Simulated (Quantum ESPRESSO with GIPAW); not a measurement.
# Chemical-shift anisotropy of ¹⁹F in Cs₂NaScF₆

Cs₂NaScF₆ (space group Fm3̄m, No. 225). GIPAW with PBEsol, as programmed for Quantum ESPRESSO, gave the shielding tensors, after the atoms had been relaxed in the given cell. The plot shows what the F site would give in a powder that doesn't spin, from the shielding tensor alone; couplings to other nuclei are left out, and 3.6 ppm of broadening is added. No reference line is used, so all values count from the isotropic shift.

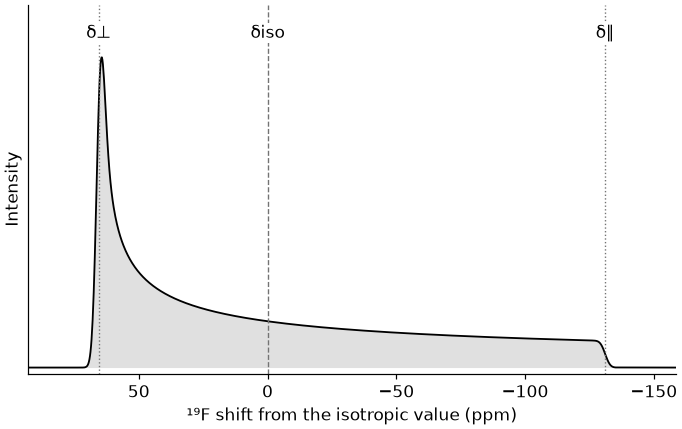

Each F atom has one Sc, one Na and four Cs at 2.04 to 3.19 Å. Two of the three principal shifts coincide, so the pattern has one high edge at δ⊥ = 65.6 ppm, where the field lies across the unique axis, and runs out at δ∥ = −131.2 ppm, where it lies along it. Far more crystallites have the axis across the field than along it, which is why the edge at δ⊥ is the high one. The span is 196.8 ppm. Fast spinning at the magic angle would gather all this into one line at zero, the mean of the three. Whether Cs₂NaScF₆ takes this structure at room conditions isn't tested here.

Values given without a source come from calculations.

Wall times in the study that this comes from, which may hold more runs than are used here (PBEsol, Cs2NaScF6, 10 atoms, k-mesh 3×3×3, cutoff 75 Ry), all on 4 MPI ranks of Arm Neoverse V1, shared host:

| program | run | wall time |
| --- | --- | --- |
| Quantum ESPRESSO's pw.x | SCF | 59 s |
| Quantum ESPRESSO's gipaw.x | NMR shieldings | 9.3 min |

Each time is that of one step. Some steps read the files of earlier runs, which need not all be listed here.

[This study's Quantum ESPRESSO runs used a patched development version (8.0dev).]
